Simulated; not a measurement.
# How the valence spectrum of 1T-NiO₂ monolayer changes with photon energy

1T-NiO₂ monolayer, a = 2.770 Å in the plane. Calculated with the PBEsol+U functional (a plane-wave cutoff of 420 eV and 18 × 18 × 1 k-points). An effective U acts on Ni d (6.2 eV). Each shell's density of states is weighted with its atomic cross section and its angular factor (unpolarised light, analyser at 90°) and broadened (Gaussian of 0.3 eV, Lorentzian of 0.2 eV growing by 0.08 eV per eV of depth). Atoms further below the surface count less.

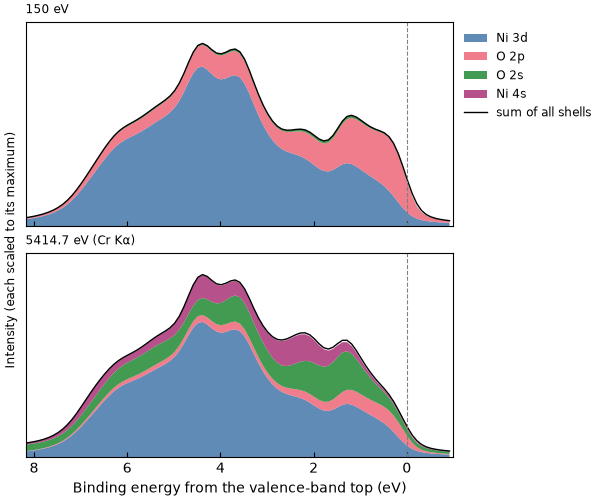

At 150 eV the plotted intensity is mostly Ni 3d (77 %) with O 2p (22 %). At 5414.7 eV the plotted intensity is mostly Ni 3d (63 %) with O 2s (19 %) and Ni 4s (11 %). The share of O 2s grows the most on going to the higher photon energy. Between 150 and 5414.7 eV the cross section per electron falls by a factor of 220000 for O 2p and of 100000 for Ni 3d. Another strong line lies outside the plot: O 2s at 16.8 eV (with 5414.7 eV photons).

The levels are Kohn–Sham ones, so measured peaks can lie elsewhere, and satellites and background are missing.

Cost of the run (SCF, states at listed k-points, fields at the nuclei and DOS, PBEsol+U, spin-polarised, NiO2, 3 atoms, k-mesh 18×18×1, cutoff 420 eV): 23 s of wall time on 2 threads of Arm Neoverse V1, shared host.
